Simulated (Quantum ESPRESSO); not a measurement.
# Monolayer ZrS3: surface electronic structure

Aim: the bands that angle-resolved photoemission would see on monolayer ZrS3, and the vacuum level.

Calculated with Quantum ESPRESSO 7.5; DFT, PBEsol, plane waves, ultrasoft GBRV pseudopotentials, scalar-relativistic.

## (1) The starting structure

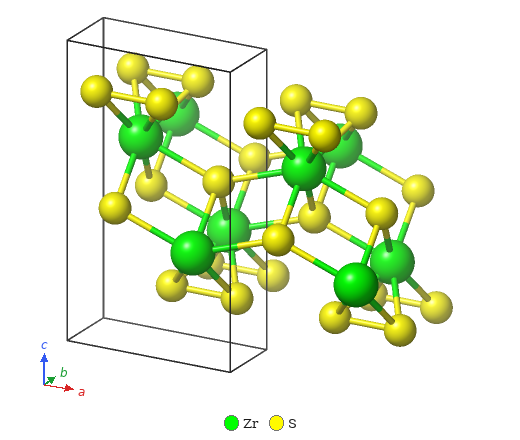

The cell as given, slightly off an axis (zirconium green, sulfur yellow). 2×2×1 cells are drawn.

## (2) The crystal that the slab is cut from

The crystal itself, as given and without relaxation, is the reference for what the surface changes.

The input, scf.in:

```
&control
  calculation = 'scf'
  prefix = 'pes'
  outdir = './tmp'
  pseudo_dir = './pp'
  tprnfor = .true.
  tstress = .true.
/
&system
  ibrav = 0
  nat = 8
  ntyp = 2
  ecutwfc = 40.0
  ecutrho = 200.0
  occupations = 'smearing'
  nbnd = 34
  smearing = 'fd'
  degauss = 0.00147
/
&electrons
  conv_thr = 8e-09
  mixing_beta = 0.5
  electron_maxstep = 120
/
ATOMIC_SPECIES
Zr 91.2240 zr_pbesol_v1.uspp.F.UPF
S 32.0600 s_pbesol_v1.4.uspp.F.UPF
CELL_PARAMETERS angstrom
 5.178484273 0.000000000 0.000000000
 0.000000000 3.651624660 0.000000000
 -1.188217659 0.000000000 9.120816197
ATOMIC_POSITIONS crystal
Zr 0.715241550 0.250000000 0.348213270
Zr 0.284758450 0.750000000 0.651786730
S 0.476615660 0.750000000 0.176187380
S 0.523384340 0.250000000 0.823812620
S 0.762136420 0.750000000 0.552793750
S 0.237863580 0.250000000 0.447206250
S 0.125735620 0.250000000 0.824094410
S 0.874264380 0.750000000 0.175905590
K_POINTS automatic
6 6 4 0 0 0
```

Command:

```
$ OMP_NUM_THREADS=1 mpirun -n 8 pw.x -nk 8 -in scf.in > scf.out
```

The program printed:

```text
Program PWSCF v.7.5 starts

     This program is part of the open-source Quantum ESPRESSO suite
     for quantum simulation of materials; please cite
         "P. Giannozzi et al., J. Phys.:Condens. Matter 21 395502 (2009);
         "P. Giannozzi et al., J. Phys.:Condens. Matter 29 465901 (2017);
         "P. Giannozzi et al., J. Chem. Phys. 152 154105 (2020);
          URL
     in publications or presentations arising from this work. More details at

     Parallel version (MPI & OpenMP), running on       8 processor cores
     Number of MPI processes:                 8
     Threads/MPI process:                     1

     MPI processes distributed on     1 nodes
     184514 MiB available memory on the printing compute node when the environment starts

     Current dimensions of program PWSCF are:
     Max number of different atomic species (ntypx) = 10
     Max number of k-points (npk) =  40000
     Max angular momentum in pseudopotentials (lmaxx) =  4
     Message from routine setup:
     using ibrav=0 with symmetry is DISCOURAGED, use correct ibrav instead

     K-points division:     npool     =       8
     Subspace diagonalization in iterative solution of the eigenvalue problem:
     a serial algorithm will be used

     G-vector sticks info
     --------------------
     sticks:   dense  smooth     PW     G-vecs:    dense   smooth      PW
     Sum        1067     857    259                55511    39753    6537

     Using Slab Decomposition

     bravais-lattice index     =            0
     lattice parameter (alat)  =       9.7859  a.u.
     unit-cell volume          =    1163.9092 (a.u.)^3
     number of atoms/cell      =            8
     number of atomic types    =            2
     number of electrons       =        60.00
     number of Kohn-Sham states=           34
     kinetic-energy cutoff     =      40.0000  Ry
     charge density cutoff     =     200.0000  Ry
     scf convergence threshold =      8.0E-09
     mixing beta               =       0.5000
     number of iterations used =            8  plain     mixing
     Exchange-correlation= SLA  PW   PSX  PSC
                           (   1   4  10   8   0   0   0)

     celldm(1)=   9.785917  celldm(2)=   0.000000  celldm(3)=   0.000000
     celldm(4)=   0.000000  celldm(5)=   0.000000  celldm(6)=   0.000000

     crystal axes: (cart. coord. in units of alat)
               a(1) = (   1.000000   0.000000   0.000000 )
               a(2) = (   0.000000   0.705153   0.000000 )
               a(3) = (  -0.229453   0.000000   1.761291 )

     reciprocal axes: (cart. coord. in units 2 pi/alat)
               b(1) = (  1.000000 -0.000000  0.130275 )
               b(2) = (  0.000000  1.418132 -0.000000 )
               b(3) = (  0.000000  0.000000  0.567765 )

     PseudoPot. # 1 for Zr read from file:
     ./pp/zr_pbesol_v1.uspp.F.UPF
     Pseudo is Ultrasoft + core correction, Zval = 12.0
     Generated by new atomic code, or converted to UPF format
     Using radial grid of  887 points,  6 beta functions with:
                l(1) =   0
                l(2) =   0
                l(3) =   1
                l(4) =   1
                l(5) =   2
                l(6) =   2
     Q(r) pseudized with  6 coefficients,  rinner =    1.200   1.200   1.200
                                                       1.200   1.200

     PseudoPot. # 2 for S  read from file:
     ./pp/s_pbesol_v1.4.uspp.F.UPF
     Pseudo is Ultrasoft + core correction, Zval =  6.0
     Generated by new atomic code, or converted to UPF format
     Using radial grid of  907 points,  6 beta functions with:
                l(1) =   0
                l(2) =   0
                l(3) =   1
                l(4) =   1
                l(5) =   2
                l(6) =   2
     Q(r) pseudized with  8 coefficients,  rinner =    1.300   1.300   1.300
                                                       1.300   1.300

     atomic species   valence    mass     pseudopotential
     Zr               12.00    91.22400     Zr( 1.00)
     S                 6.00    32.06000     S ( 1.00)

      4 Sym. Ops., with inversion, found ( 2 have fractional translation)

   Cartesian axes

     site n.     atom                  positions (alat units)
         1        Zr     tau(   1) = (   0.6353430   0.1762883   0.6133048  )
         2        Zr     tau(   2) = (   0.1352042   0.5288649   1.1479859  )
         3        S      tau(   3) = (   0.4361890   0.5288649   0.3103172  )
         4        S      tau(   4) = (   0.3343582   0.1762883   1.4509735  )
         5        S      tau(   5) = (   0.6352964   0.5288649   0.9736305  )
         6        S      tau(   6) = (   0.1352509   0.1762883   0.7876602  )
         7        S      tau(   7) = (  -0.0633551   0.1762883   1.4514698  )
         8        S      tau(   8) = (   0.8339024   0.5288649   0.3098209  )

     number of k points=    56  Fermi-Dirac smearing, width (Ry)=  0.0015
                       cart. coord. in units 2pi/alat
        k(    1) = (   0.0000000   0.0000000   0.0000000), wk =   0.0138889
        k(    2) = (   0.0000000   0.0000000   0.1419414), wk =   0.0277778
        k(    3) = (   0.0000000   0.0000000  -0.2838827), wk =   0.0138889
        k(    4) = (   0.0000000   0.2363553   0.0000000), wk =   0.0277778
        k(    5) = (   0.0000000   0.2363553   0.1419414), wk =   0.0555556
        k(    6) = (   0.0000000   0.2363553  -0.2838827), wk =   0.0277778
        k(    7) = (   0.0000000   0.4727105   0.0000000), wk =   0.0277778
        k(    8) = (   0.0000000   0.4727105   0.1419414), wk =   0.0555556
        k(    9) = (   0.0000000   0.4727105  -0.2838827), wk =   0.0277778
        k(   10) = (   0.0000000  -0.7090658   0.0000000), wk =   0.0138889
        k(   11) = (   0.0000000  -0.7090658   0.1419414), wk =   0.0277778
        k(   12) = (   0.0000000  -0.7090658  -0.2838827), wk =   0.0138889
        k(   13) = (   0.1666667   0.0000000   0.0217126), wk =   0.0277778
        k(   14) = (   0.1666667   0.0000000   0.1636539), wk =   0.0277778
        k(   15) = (   0.1666667   0.0000000  -0.2621702), wk =   0.0277778
        k(   16) = (   0.1666667   0.0000000  -0.1202288), wk =   0.0277778
[...]
k(   49) = (  -0.5000000   0.2363553   0.0768037), wk =   0.0555556
        k(   50) = (  -0.5000000   0.2363553  -0.3490204), wk =   0.0277778
        k(   51) = (  -0.5000000   0.4727105  -0.0651377), wk =   0.0277778
        k(   52) = (  -0.5000000   0.4727105   0.0768037), wk =   0.0555556
        k(   53) = (  -0.5000000   0.4727105  -0.3490204), wk =   0.0277778
[...]
2.6344   2.6484   2.8979   3.2409   3.5588   4.4440   4.5703   5.8478
     5.9456   5.9871   6.1822   6.4783   6.5271   6.5334   8.7702   9.0992
    10.3889  10.6459

          k = 0.0000 0.2364 0.1419 (  4959 PWs)   bands (ev):

[...]
10.3563  10.6227

          k = 0.0000 0.2364-0.2839 (  4960 PWs)   bands (ev):

[...]
10.3465  10.6584

          k = 0.0000 0.4727 0.0000 (  4988 PWs)   bands (ev):

[...]
10.4383  10.5767

          k = 0.0000 0.4727 0.1419 (  4984 PWs)   bands (ev):

[...]
10.3997  10.6147

          k = 0.0000 0.4727-0.2839 (  4982 PWs)   bands (ev):

[...]
10.3677  10.6670

          k = 0.0000-0.7091 0.0000 (  5006 PWs)   bands (ev):

[...]
10.3653  10.3653

          k = 0.0000-0.7091 0.1419 (  4988 PWs)   bands (ev):

[...]
10.3715  10.3715

          k = 0.0000-0.7091-0.2839 (  4972 PWs)   bands (ev):

[...]
10.3777  10.3777

          k = 0.1667 0.0000 0.0217 (  4943 PWs)   bands (ev):

[...]
9.8453  10.2511

          k = 0.1667 0.0000 0.1637 (  4940 PWs)   bands (ev):

[...]
9.8354  10.2121

          k = 0.1667 0.0000-0.2622 (  4944 PWs)   bands (ev):

[...]
k = 0.1667 0.0000-0.1202 (  4943 PWs)   bands (ev):

[...]
k = 0.1667 0.2364 0.0217 (  4962 PWs)   bands (ev):

[...]
k = 0.1667 0.2364 0.1637 (  4953 PWs)   bands (ev):

[...]
k = 0.1667 0.2364-0.2622 (  4964 PWs)   bands (ev):

[...]
k = 0.1667 0.2364-0.1202 (  4966 PWs)   bands (ev):

[...]
k = 0.1667 0.4727 0.0217 (  4975 PWs)   bands (ev):

[...]
k = 0.1667 0.4727 0.1637 (  4978 PWs)   bands (ev):

[...]
k = 0.1667 0.4727-0.2622 (  4982 PWs)   bands (ev):

[...]
k = 0.1667 0.4727-0.1202 (  4980 PWs)   bands (ev):

[...]
k = 0.1667-0.7091 0.0217 (  5004 PWs)   bands (ev):

[...]
k = 0.1667-0.7091 0.1637 (  4972 PWs)   bands (ev):

[...]
k = 0.1667-0.7091-0.2622 (  4972 PWs)   bands (ev):

[...]
k = 0.1667-0.7091-0.1202 (  4986 PWs)   bands (ev):

[...]
k = 0.3333 0.0000 0.0434 (  4967 PWs)   bands (ev):

[...]
k = 0.3333 0.0000 0.1854 (  4986 PWs)   bands (ev):

[...]
k = 0.3333 0.0000-0.2405 (  4969 PWs)   bands (ev):

[...]
k = 0.3333 0.0000-0.0985 (  4967 PWs)   bands (ev):

[...]
k = 0.3333 0.2364 0.0434 (  4969 PWs)   bands (ev):

[...]
k = 0.3333 0.2364 0.1854 (  4979 PWs)   bands (ev):

[...]
k = 0.3333 0.2364-0.2405 (  4971 PWs)   bands (ev):

[...]
k = 0.3333 0.2364-0.0985 (  4971 PWs)   bands (ev):

[...]
k = 0.3333 0.4727 0.0434 (  4985 PWs)   bands (ev):

[...]
k = 0.3333 0.4727 0.1854 (  4981 PWs)   bands (ev):

[...]
k = 0.3333 0.4727-0.2405 (  4967 PWs)   bands (ev):

[...]
k = 0.3333 0.4727-0.0985 (  4974 PWs)   bands (ev):

[...]
k = 0.3333-0.7091 0.0434 (  4996 PWs)   bands (ev):

[...]
k = 0.3333-0.7091 0.1854 (  4982 PWs)   bands (ev):

[...]
k = 0.3333-0.7091-0.2405 (  4978 PWs)   bands (ev):

[...]
k = 0.3333-0.7091-0.0985 (  4998 PWs)   bands (ev):

[...]
k =-0.5000 0.0000-0.0651 (  4984 PWs)   bands (ev):

[...]
k =-0.5000 0.0000 0.0768 (  4960 PWs)   bands (ev):

[...]
k =-0.5000 0.0000-0.3490 (  4978 PWs)   bands (ev):

[...]
k =-0.5000 0.2364-0.0651 (  4978 PWs)   bands (ev):

[...]
k =-0.5000 0.2364 0.0768 (  4976 PWs)   bands (ev):

[...]
9.1239   9.1530

          k =-0.5000 0.2364-0.3490 (  4958 PWs)   bands (ev):

[...]
9.1441   9.2027

          k =-0.5000 0.4727-0.0651 (  4988 PWs)   bands (ev):

[...]
9.9531   9.9736

          k =-0.5000 0.4727 0.0768 (  4991 PWs)   bands (ev):

[...]
9.8881   9.9454

          k =-0.5000 0.4727-0.3490 (  4976 PWs)   bands (ev):

[...]
9.8678   9.8802

          k =-0.5000-0.7091-0.0651 (  4980 PWs)   bands (ev):

[...]
10.1328  10.1328

          k =-0.5000-0.7091 0.0768 (  4970 PWs)   bands (ev):

   -41.5578 -41.5578 -19.8345 -19.8345 -19.7006 -19.7006 -19.5111 -19.5111
    -7.4486  -7.4486  -4.4185  -4.4185  -3.5165  -3.5165   2.0121   2.0121
     3.1716   3.1716   3.6740   3.6740   3.8451   3.8451   4.1375   4.1375
     5.1462   5.1462   5.4776   5.4776   6.0434   6.0434   8.8821   8.8821
    10.1657  10.3832

          k =-0.5000-0.7091-0.3490 (  4968 PWs)   bands (ev):

   -41.5578 -41.5578 -19.8345 -19.8345 -19.7006 -19.7006 -19.5111 -19.5111
    -7.4487  -7.4487  -4.4184  -4.4184  -3.5160  -3.5160   1.9737   1.9737
     3.2444   3.2444   3.7049   3.7049   3.8654   3.8654   4.0783   4.0783
     5.1228   5.1228   5.4954   5.4954   5.9944   5.9944   8.8871   8.8871
    10.2022  10.2025

     the Fermi energy is     7.5772 ev

!    total energy              =    -343.08220453 Ry
     estimated scf accuracy    <          3.8E-09 Ry
     smearing contrib. (-TS)   =      -0.00000000 Ry
     internal energy E=F+TS    =    -343.08220453 Ry

     The total energy is F=E-TS. E is the sum of the following terms:
     one-electron contribution =    -120.06734123 Ry
     hartree contribution      =      82.82981244 Ry
     xc contribution           =     -85.53094429 Ry
     ewald contribution        =    -220.31373145 Ry

     convergence has been achieved in  13 iterations

     negative rho (up, down):  1.303E-01 0.000E+00

     Forces acting on atoms (cartesian axes, Ry/au):

     atom    1 type  1   force =     0.00010575    0.00000000    0.00187466
     atom    2 type  1   force =    -0.00010575    0.00000000   -0.00187466
     atom    3 type  2   force =    -0.00923479    0.00000000    0.00701044
     atom    4 type  2   force =     0.00923479    0.00000000   -0.00701044
     atom    5 type  2   force =     0.00006456    0.00000000   -0.00016671
     atom    6 type  2   force =    -0.00006456    0.00000000    0.00016671
     atom    7 type  2   force =    -0.00924093    0.00000000   -0.00751127
     atom    8 type  2   force =     0.00924093    0.00000000    0.00751127

     Total force =     0.023656     Total SCF correction =     0.000184

     Computing stress (Cartesian axis) and pressure

     negative rho (up, down):  1.303E-01 0.000E+00
          total   stress  (Ry/bohr**3)                   (kbar)     P=      -24.46
  -0.00012638   0.00000000   0.00000175          -18.59        0.00        0.26
   0.00000000  -0.00021139   0.00000000            0.00      -31.10        0.00
   0.00000175   0.00000000  -0.00016096            0.26        0.00      -23.68

     XML data file, charge density, pseudopotentials, collected wavefunctions

     Called by init_run:

     Called by electrons:

     Called by c_bands:

     Called by *egterg:

     Called by h_psi:
                                        0.00s GPU  (     563 calls)

     General routines

     Parallel routines

=------------------------------------------------------------------------------=
   JOB DONE.
=------------------------------------------------------------------------------=
```

Wall time 37 s (8 MPI ranks of Arm Neoverse V2, shared host).

A gap read on the k-mesh alone can miss the band edges.

Numbers from this step:

| Quantity | Value |
| --- | --- |
| free energy | -4667.8712 eV |
| Fermi energy | 7.577 eV |
| pressure | -2.446 GPa |
| gap on the k-mesh | 1.055 eV |

At this level the gap is 1.05 eV on the k-mesh of the self-consistent run, which can miss the band edges.

(Part 1 of 6 ends here.)

[Logs are printed without paths, hosts, clocks, repeated set-up lines and the standing remarks that a program may print on its own settings, such as how far it seeks lower states.]

[Hosts, paths, dates, database ids (printed as entryN), source tags and the programs' standing remarks are cut or masked in the printed files.]

[Maps of the electrostatic potential energy from the unnamed code leave out the sawtooth potential of an applied field or a dipole correction, so their vacuum need not be flat; work functions include it.]
